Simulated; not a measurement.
# Neighbours in Re, shell by shell

Rhenium (Re), hexagonal, space group P6₃/mmc (No. 194); a = 2.750 Å and c = 4.458 Å. The picture shows the structure after relaxing cell and atoms with r²SCAN with rVV10 dispersion.

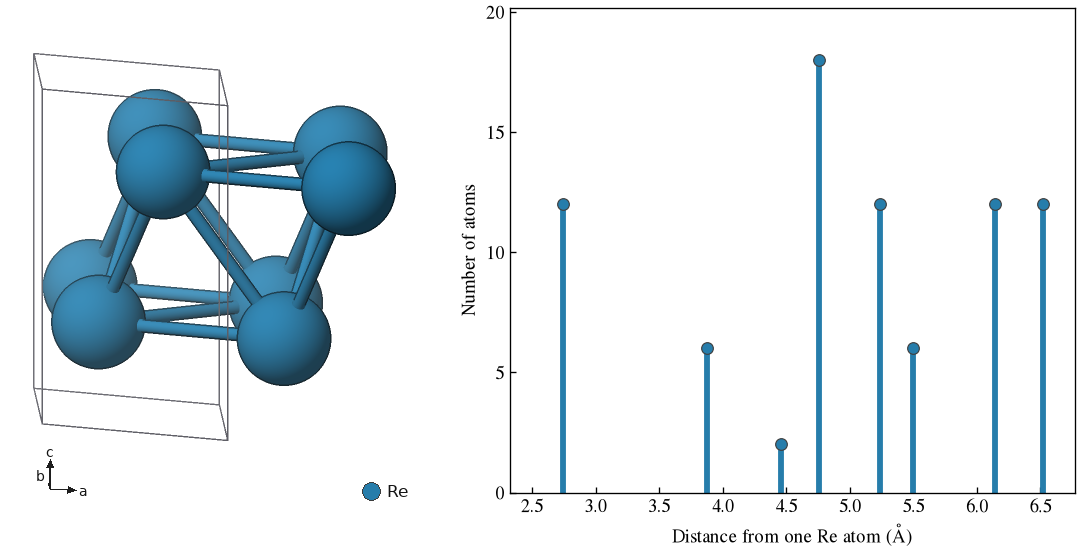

Counting outward from one Re, the atoms come in shells: 12 Re at 2.74 Å, 6 Re at 3.88 Å, 2 Re at 4.46 Å and 18 Re at 4.76 Å. These are the distances at which a pair distribution function of the crystal peaks.

| distance (Å) | element | atoms |
| --- | --- | --- |
| 2.743 | Re | 12 |
| 3.879 | Re | 6 |
| 4.458 | Re | 2 |
| 4.757 | Re | 18 |
| 5.238 | Re | 12 |
| 5.499 | Re | 6 |
| 6.142 | Re | 12 |
| 6.523 | Re | 12 |

Measured cost: 13 s on 4 threads of Arm Neoverse V2, shared host (cell relaxation, r2SCAN+rVV10, Re, 2 atoms, k-mesh 15×15×8, cutoff 500 eV).
